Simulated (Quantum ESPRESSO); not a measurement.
# ZrO2 (Cubic zirconia): modes at Γ and the response to a field

Which modes does ZrO2 (Cubic zirconia) have at the zone centre?

Program: Quantum ESPRESSO 7.5. Level of theory: DFT LDA, scalar-relativistic, plane waves, PseudoDojo norm-conserving pseudopotentials. Results are calculated unless marked as measured.

The database entry behind the starting cell differs from later determinations by our own check (about 0.5 % short), so it need not match the best structure at ambient conditions.

### Step 1. Starting point

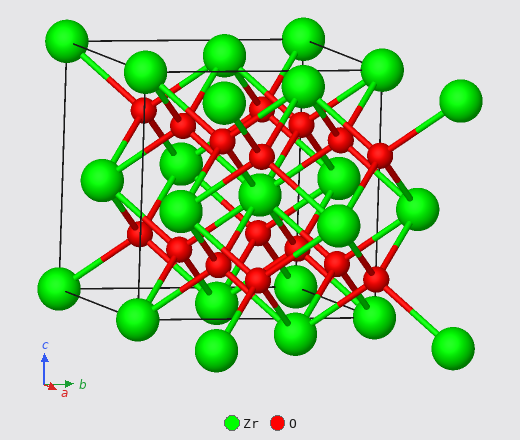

The cell as given, slightly off an axis (zirconium green, oxygen red). 2×1×1 cells are drawn. This picture shows the conventional cell, with its axes. Some periodic images of atoms are drawn too.

Structure file:

```cif
data_structure
_symmetry_space_group_name_H-M 'P 1'
_symmetry_Int_Tables_number 1
_cell_length_a 3.5850
_cell_length_b 3.5850
_cell_length_c 3.5850
_cell_angle_alpha 60.000
_cell_angle_beta 60.000
_cell_angle_gamma 60.000
_cell_volume 32.58
loop_
_atom_site_label
_atom_site_type_symbol
_atom_site_fract_x
_atom_site_fract_y
_atom_site_fract_z
_atom_site_occupancy
Zr1 Zr 0.00000 0.00000 0.00000 1
O2 O 0.75000 0.75000 0.75000 1
O3 O 0.25000 0.25000 0.25000 1
```

### Step 2. A probe with smearing

A cheap run with smearing and empty bands tells whether the crystal has a gap, which decides between fixed occupations and smearing later on.

probe.in reads:

```
&CONTROL
  calculation = 'scf'
  prefix      = 'x'
  outdir      = './tmp'
  pseudo_dir  = './pseudo'
  tprnfor     = .true.
  tstress     = .true.
  verbosity   = 'high'
/
&SYSTEM
  ibrav       = 0
  nat         = 3
  ntyp        = 2
  ecutwfc     = 92.0
  occupations = 'smearing'
  smearing    = 'gaussian'
  degauss     = 0.01
/
&ELECTRONS
  conv_thr         = 1.0d-07
  mixing_beta      = 0.7
  electron_maxstep = 100
/
ATOMIC_SPECIES
 Zr     91.2240  Zr.upf
 O      15.9990  O.upf
CELL_PARAMETERS angstrom
    -2.535000000    0.000000000    2.535000000
     0.000000000    2.535000000    2.535000000
    -2.535000000    2.535000000    0.000000000
ATOMIC_POSITIONS crystal
 Zr     0.000000000   0.000000000   0.000000000
 O      0.750000000   0.750000000   0.750000000
 O      0.250000000   0.250000000   0.250000000
K_POINTS automatic
 6 6 6 0 0 0
```

Started as:

```bash
$ OMP_NUM_THREADS=1 mpirun -n 4 pw.x -nk 4 -in probe.in > probe.out
```

The program printed:

```text
[banners, grids, parts of the stress and lines that vanish by symmetry left out]
Program PWSCF v.7.5
     Message from routine setup:
     using ibrav=0 with symmetry is DISCOURAGED, use correct ibrav instead
[...]
kinetic-energy cutoff     =      92.0000  Ry
     charge density cutoff     =     368.0000  Ry
     scf convergence threshold =      1.0E-07
[...]
Exchange-correlation= SLA  PW   NOGX NOGC
                           (   1   4   0   0   0   0   0)
[...]
48 Sym. Ops., with inversion, found
[...]
(     0          1          0      )
                  (     0          0          1      )
[...]
(  0.0000000  1.0000000  0.0000000 )
                  ( -0.0000000 -0.0000000  1.0000000 )
[...]
(     1          0         -1      )
                  (     0          0         -1      )
[...]
(     0          1         -1      )
                  (     0          1          0      )
[...]
( -1.0000000  0.0000000  0.0000000 )
                  (  0.0000000  1.0000000 -0.0000000 )
[...]
number of k points=    16  Gaussian smearing, width (Ry)=  0.0100
[...]
End of self-consistent calculation
[...]
the Fermi energy is    13.5526 ev
!    total energy              =    -167.85908187 Ry
[...]
convergence has been achieved in  11 iterations
[...]
atom    1 type  1   force =    -0.00000000   -0.00000000   -0.00000000
     atom    2 type  2   force =    -0.00000000   -0.00000000   -0.00000000
     atom    3 type  2   force =     0.00000000    0.00000000    0.00000000
[...]
Total force =     0.000000     Total SCF correction =     0.000000
[...]
total   stress  (Ry/bohr**3)                   (kbar)     P=      -69.59
[...]
XML data file, charge density, pseudopotentials, collected wavefunctions

   JOB DONE.
```

Elapsed: 10 s, on 4 MPI ranks of Arm Neoverse N1, shared host; 40 s of CPU time.

This step gave:

| Quantity | Value |
| --- | --- |
| volume per atom | 10.86 Å³ |
| pressure | -6.959 GPa |
| gap on the k-mesh | 3.286 eV |

A gap of 3.3 eV opens on this mesh, so the crystal is taken as an insulator; the start stands at -7.0 GPa.

### Step 3. Relaxing the cell and atoms

The relaxation runs at a cutoff a fifth above that of the response, since stress converges more slowly with the basis than frequencies do. Forces and stress are brought to rest with tight thresholds.

relax.in reads:

```
&CONTROL
  calculation   = 'vc-relax'
  prefix        = 'x'
  outdir        = './tmp'
  pseudo_dir    = './pseudo'
  tprnfor       = .true.
  tstress       = .true.
  forc_conv_thr = 2.0d-05
  etot_conv_thr = 1.0d-07
  nstep         = 40
/
&SYSTEM
  ibrav       = 0
  nat         = 3
  ntyp        = 2
  ecutwfc     = 110
  occupations = 'fixed'
  nbnd        = 14
/
&ELECTRONS
  conv_thr         = 1.0d-11
  mixing_beta      = 0.7
  electron_maxstep = 100
/
&IONS
/
&CELL
  press_conv_thr = 0.2
/
ATOMIC_SPECIES
 Zr     91.2240  Zr.upf
 O      15.9990  O.upf
CELL_PARAMETERS angstrom
    -2.535000000    0.000000000    2.535000000
     0.000000000    2.535000000    2.535000000
    -2.535000000    2.535000000    0.000000000
ATOMIC_POSITIONS crystal
 Zr     0.000000000   0.000000000   0.000000000
 O      0.750000000   0.750000000   0.750000000
 O      0.250000000   0.250000000   0.250000000
K_POINTS automatic
 8 8 8 0 0 0
```

Started as:

```bash
$ OMP_NUM_THREADS=1 mpirun -n 4 pw.x -nk 4 -in relax.in > relax.out
```

The program printed:

```text
[banners, grids, parts of the stress and lines that vanish by symmetry left out]
[banner, memory and clock lines left out]
Program PWSCF v.7.5

[...]
kinetic-energy cutoff     =     110.0000  Ry
     charge density cutoff     =     440.0000  Ry
     scf convergence threshold =      1.0E-11
[...]
energy convergence thresh.=      1.0E-07
     force convergence thresh. =      2.0E-05
     press convergence thresh. =      2.0E-01
     Exchange-correlation= SLA  PW   NOGX NOGC
                           (   1   4   0   0   0   0   0)
[...]
48 Sym. Ops., with inversion, found
[...]
number of k points=    29
[...]
End of self-consistent calculation
[...]
highest occupied, lowest unoccupied level (ev):    12.0501   15.3362
!    total energy              =    -167.85910626 Ry
[...]
convergence has been achieved in  11 iterations
[...]
atom    1 type  1   force =    -0.00000000    0.00000000   -0.00000000
     atom    2 type  2   force =     0.00000000    0.00000000   -0.00000000
     atom    3 type  2   force =    -0.00000000    0.00000000   -0.00000000
     Total force =     0.000000     Total SCF correction =     0.000000
[...]
total   stress  (Ry/bohr**3)                   (kbar)     P=      -69.56
[...]
number of bfgs steps    =   0
[...]
CELL_PARAMETERS (angstrom)
[...]
ATOMIC_POSITIONS (crystal)
Zr              -0.0000000000       -0.0000000000        0.0000000000
O                0.7500000000        0.7500000000        0.7500000000
O                0.2500000000        0.2500000000        0.2500000000
[...]
New effective cutoffs (rho, wfc):  448.80  112.61
[...]
End of self-consistent calculation
[...]
highest occupied, lowest unoccupied level (ev):    12.6493   16.0292
!    total energy              =    -167.86038810 Ry
[...]
convergence has been achieved in  10 iterations
[...]
atom    1 type  1   force =    -0.00000000   -0.00000000    0.00000000
     atom    2 type  2   force =     0.00000000   -0.00000000   -0.00000000
     atom    3 type  2   force =     0.00000000    0.00000000    0.00000000
     Total force =     0.000000     Total SCF correction =     0.000000
[...]
total   stress  (Ry/bohr**3)                   (kbar)     P=       23.52
[...]
number of bfgs steps    =   1
[...]
CELL_PARAMETERS (angstrom)
[...]
ATOMIC_POSITIONS (crystal)
Zr               0.0000000000       -0.0000000000        0.0000000000
[...]
New effective cutoffs (rho, wfc):  446.14  111.95
[...]
End of self-consistent calculation
[...]
highest occupied, lowest unoccupied level (ev):    12.4982   15.8549
!    total energy              =    -167.86053193 Ry
[...]
convergence has been achieved in  10 iterations
[...]
atom    1 type  1   force =     0.00000000    0.00000000   -0.00000000
     atom    2 type  2   force =     0.00000000    0.00000000    0.00000000
     atom    3 type  2   force =     0.00000000    0.00000000    0.00000000
     Total force =     0.000000     Total SCF correction =     0.000000
[...]
total   stress  (Ry/bohr**3)                   (kbar)     P=       -1.02
[...]
number of bfgs steps    =   2
[...]
CELL_PARAMETERS (angstrom)
[...]
ATOMIC_POSITIONS (crystal)
[...]
New effective cutoffs (rho, wfc):  446.25  111.97
[...]
End of self-consistent calculation
[...]
highest occupied, lowest unoccupied level (ev):    12.5045   15.8621
!    total energy              =    -167.86053221 Ry
[...]
convergence has been achieved in   8 iterations
[...]
atom    1 type  1   force =     0.00000000   -0.00000000    0.00000000
     atom    2 type  2   force =    -0.00000000    0.00000000   -0.00000000
     atom    3 type  2   force =     0.00000000   -0.00000000    0.00000000
     Total force =     0.000000     Total SCF correction =     0.000000
[...]
total   stress  (Ry/bohr**3)                   (kbar)     P=       -0.01
[...]
number of bfgs steps    =   3
[...]
small trust_radius: resetting bfgs history
[...]
CELL_PARAMETERS (angstrom)
[...]
ATOMIC_POSITIONS (crystal)
[...]
New effective cutoffs (rho, wfc):  446.26  111.97
[...]
End of self-consistent calculation
[...]
highest occupied, lowest unoccupied level (ev):    12.5046   15.8622
!    total energy              =    -167.86053221 Ry
[...]
convergence has been achieved in   2 iterations
[...]
atom    1 type  1   force =     0.00000000    0.00000000    0.00000000
     atom    2 type  2   force =     0.00000000    0.00000000   -0.00000000
     atom    3 type  2   force =    -0.00000000   -0.00000000    0.00000000
     Total force =     0.000000     Total SCF correction =     0.000000
[...]
total   stress  (Ry/bohr**3)                   (kbar)     P=        0.01
[...]
bfgs converged in   5 scf cycles and   4 bfgs steps
[...]
End of BFGS Geometry Optimization
     Final enthalpy           =    -167.8605322055 Ry
     File ./tmp/x.bfgs deleted, as requested
[...]
CELL_PARAMETERS (angstrom)
[...]
ATOMIC_POSITIONS (crystal)
[...]
O                0.7500000000        0.7500000000        0.7500000000
O                0.2500000000        0.2500000000        0.2500000000
[...]
Final scf calculation at the relaxed structure.
[...]
kinetic-energy cutoff     =     110.0000  Ry
     charge density cutoff     =     440.0000  Ry
     scf convergence threshold =      1.0E-13
[...]
press convergence thresh. =      2.0E-01
     Exchange-correlation= SLA  PW   NOGX NOGC
                           (   1   4   0   0   0   0   0)
[...]
48 Sym. Ops., with inversion, found
[...]
number of k points=    29
[...]
End of self-consistent calculation
[...]
highest occupied, lowest unoccupied level (ev):    12.5046   15.8622
!    total energy              =    -167.86052993 Ry
[...]
convergence has been achieved in  19 iterations
[...]
atom    1 type  1   force =     0.00000000    0.00000000   -0.00000000
     atom    2 type  2   force =    -0.00000000   -0.00000000   -0.00000000
     atom    3 type  2   force =     0.00000000    0.00000000    0.00000000
     Total force =     0.000000     Total SCF correction =     0.000000
[...]
total   stress  (Ry/bohr**3)                   (kbar)     P=        0.00
[...]
XML data file, charge density, pseudopotentials, collected wavefunctions
```

It took 1.8 min on 4 MPI ranks; 7.2 min of CPU time.

Relaxation path:

```
step  energy less that of the first step (eV)  largest force (eV/Å)  pressure (GPa)  volume (Å³)
   1                                   0.0000                0.0000           -6.96        32.58
   2                                  -0.0174                0.0000            2.35        31.44
   3                                  -0.0194                0.0000           -0.10        31.72
   4                                  -0.0194                0.0000            0.00        31.71
   5                                  -0.0194                0.0000            0.00        31.71
   6                                  -0.0194                0.0000            0.00        31.71
```

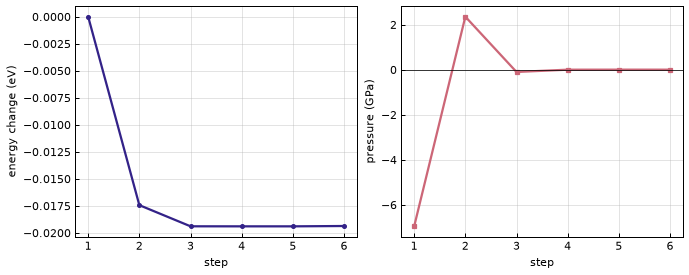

Energy and pressure along the relaxation.

```
conventional cell, symmetrised  before  after  change
                         a (Å)   5.070  5.024  -0.9 %
                         b (Å)   5.070  5.024  -0.9 %
                         c (Å)   5.070  5.024  -0.9 %
              volume (Å³/atom)   10.86  10.57  -2.7 %
```

The relaxed structure:

```xyz
3
Lattice="-2.5122 0.0000 2.5122 0.0000 2.5122 2.5122 -2.5122 2.5122 0.0000" Properties=species:S:1:pos:R:3 pbc="T T T"
Zr    0.0000    0.0000    0.0000
O    -3.7682    3.7682    3.7682
O    -1.2561    1.2561    1.2561
```

The last row of the table of steps is pw.x's closing run on a basis chosen anew for the final cell, so its energy can jump.

This step gave:

* volume per atom: 10.57 Å³
* pressure: 0 GPa
* gap on the k-mesh: 3.358 eV

The volume changes by -2.7 % from the cell with which this run began.

### Step 4. Ground state

Perturbation theory inherits every error of the wavefunctions, so the threshold is set near the limit of the arithmetic. With a gap, occupations are fixed, which also allows the response to an electric field.

scf.in reads:

```
&CONTROL
  calculation = 'scf'
  prefix      = 'x'
  outdir      = './tmp'
  pseudo_dir  = './pseudo'
  tprnfor     = .true.
  tstress     = .true.
/
&SYSTEM
  ibrav       = 0
  nat         = 3
  ntyp        = 2
  ecutwfc     = 92.0
  occupations = 'fixed'
  nbnd        = 14
/
&ELECTRONS
  conv_thr         = 1.0d-12
  mixing_beta      = 0.7
  electron_maxstep = 100
/
ATOMIC_SPECIES
 Zr     91.2240  Zr.upf
 O      15.9990  O.upf
CELL_PARAMETERS angstrom
    -2.512154745    0.000000000    2.512154745
     0.000000000    2.512154745    2.512154745
    -2.512154745    2.512154745    0.000000000
ATOMIC_POSITIONS crystal
 Zr     0.000000000   0.000000000   0.000000000
 O      0.750000000   0.750000000   0.750000000
 O      0.250000000   0.250000000   0.250000000
K_POINTS automatic
 8 8 8 0 0 0
```

Started as:

```bash
$ OMP_NUM_THREADS=1 mpirun -n 4 pw.x -nk 4 -in scf.in > scf.out
```

The program printed:

```text
[banners, grids, parts of the stress and lines that vanish by symmetry left out]
[banner, memory and clock lines left out]
Program PWSCF v.7.5

[...]
kinetic-energy cutoff     =      92.0000  Ry
     charge density cutoff     =     368.0000  Ry
     scf convergence threshold =      1.0E-12
[...]
Exchange-correlation= SLA  PW   NOGX NOGC
                           (   1   4   0   0   0   0   0)
[...]
48 Sym. Ops., with inversion, found
[...]
number of k points=    29
[...]
End of self-consistent calculation
[...]
highest occupied, lowest unoccupied level (ev):    12.5046   15.8623
!    total energy              =    -167.86050704 Ry
[...]
convergence has been achieved in  14 iterations
[...]
atom    1 type  1   force =     0.00000000    0.00000000   -0.00000000
     atom    2 type  2   force =     0.00000000   -0.00000000   -0.00000000
     atom    3 type  2   force =     0.00000000    0.00000000    0.00000000
     Total force =     0.000000     Total SCF correction =     0.000000
[...]
total   stress  (Ry/bohr**3)                   (kbar)     P=        0.03
[...]
XML data file, charge density, pseudopotentials, collected wavefunctions
```

The job ended after 23 s (4 MPI ranks).

Read from the output:

| Item | Value |
| --- | --- |
| pressure | 0.003000 GPa |

The cell stands at 0.0030 GPa, close enough for phonons.

(Part 1 of 2 ends here.)

[Host names and launcher messages were left out of these logs when they were recorded.]

[Logs are printed without paths, hosts, clocks, repeated set-up lines and the standing remarks that a program may print on its own settings, such as how far it seeks lower states.]

[Hosts, paths, dates, database ids (printed as entryN), source tags and the programs' standing remarks are cut or masked in the printed files.]
